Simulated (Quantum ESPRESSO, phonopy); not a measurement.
# BP: free energy at 300 K against volume, fitted and tested on a withheld row

System: BP, 1 B and 1 P in the cell, space group F-43m. From the study “BP (F-43m): phonons against volume”.

Method: DFT PBE, scalar-relativistic, plane waves, GBRV ultrasoft pseudopotentials (Quantum ESPRESSO 7.5). Settings shared by all rows: cutoff 40 Ry. The supercell is 8.0 Å across at its narrowest and was not tested against a larger one: only its own wavevectors are exact, and acoustic branches between them, with the entropy at low temperature, can be off.

Computed values, one withheld:

```
volume (Å³/atom)  free energy at 300 K (meV/atom)
          11.395                            10.11
          11.571                             4.12
          11.747                             1.02
          11.924                             0.41
            12.1                                ?
          12.335                             8.89
```

Q: Choose a law, fit it, and give the withheld free energy at 300 K (volume = 12.1 Å³/atom).

**Law.** Energy against volume follows the Birch–Murnaghan form, which is a polynomial in the Eulerian strain: second order (which fixes B′ at 4), a parabola in t = (V/11.924)^(−2/3) − 1. In symbols, E = c0 + c1 t + c2 t², with free energy at 300 K in meV/atom.

**Fit.** Least squares on 5 rows gives c0 = 0.49598, c1 = -84.9329 and c2 = 12985.4.

```
volume (Å³/atom)          t  computed     fit  computed − fit
          11.395   0.030715     10.11  10.138          -0.028
          11.571   0.020236      4.12   4.095           0.025
          11.747    0.01002      1.02   0.949           0.071
          11.924          0      0.41   0.496          -0.086
          12.335  -0.022338      8.89   8.873           0.017
```

The slope vanishes at t = 0.00327, so the minimum lies at V = 11.924 × (1 + t)^(−3/2) = 11.87 Å³/atom. There B = V d²E/dV² = (4/9)(1 + t)² (d²E/dt²) / V = 157 GPa.

**Prediction.** At volume = 12.1 Å³/atom, t = -0.0097206, so the law predicts 2.549 meV/atom. The computed value is 2.51 meV/atom, 0.039 below the prediction. The row lies between fitted rows, so this is an interpolation. The miss is smaller than the rms residual of the fit, 0.053.

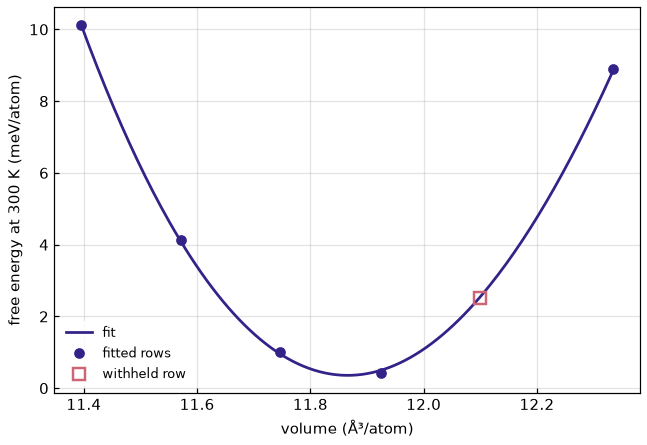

The rows, the fitted law and the withheld row.

Wall times in the study that this comes from, which may hold more runs than are used here (PBE, BP, cutoff 40 Ry), on shared hosts:

| program | run | atoms | k-mesh | supercell | hardware | runs | wall time |
| --- | --- | --- | --- | --- | --- | --- | --- |
| Quantum ESPRESSO's pw.x | SCF | 2 | 6×6×6 | – | 8 MPI ranks of Arm Neoverse V1 | 1 | 1.2 s |
| Quantum ESPRESSO's pw.x | cell relaxation | 2 | 10×10×10 | – | 8 MPI ranks of Arm Neoverse V1 | 1 | 4.1 s |
| Quantum ESPRESSO's pw.x | SCF | 2 | 12×12×12 | – | 8 MPI ranks of Arm Neoverse V1 | 6 | 1.9 to 2.1 s each |
| Quantum ESPRESSO's ph.x | phonons by linear response | 2 | 12×12×12 | – | 8 MPI ranks of Arm Neoverse V1 | 6 | 16 to 18 s each |
| Quantum ESPRESSO's pw.x | SCF | 54 in the unit cell | 3×3×3 | 3×3×3 | 4 MPI ranks of Arm Neoverse V1 | 7 | 11 to 14 min each |

Each time is that of one step. Some steps read the files of earlier runs, which need not all be listed here.

[Logs are printed without paths, hosts, clocks, repeated set-up lines and the standing remarks that a program may print on its own settings, such as how far it seeks lower states.]

[Hosts, paths, dates, database ids (printed as entryN), source tags and the programs' standing remarks are cut or masked in the printed files.]

[A step with changed settings may run another functional than the one named; its input shows which.]
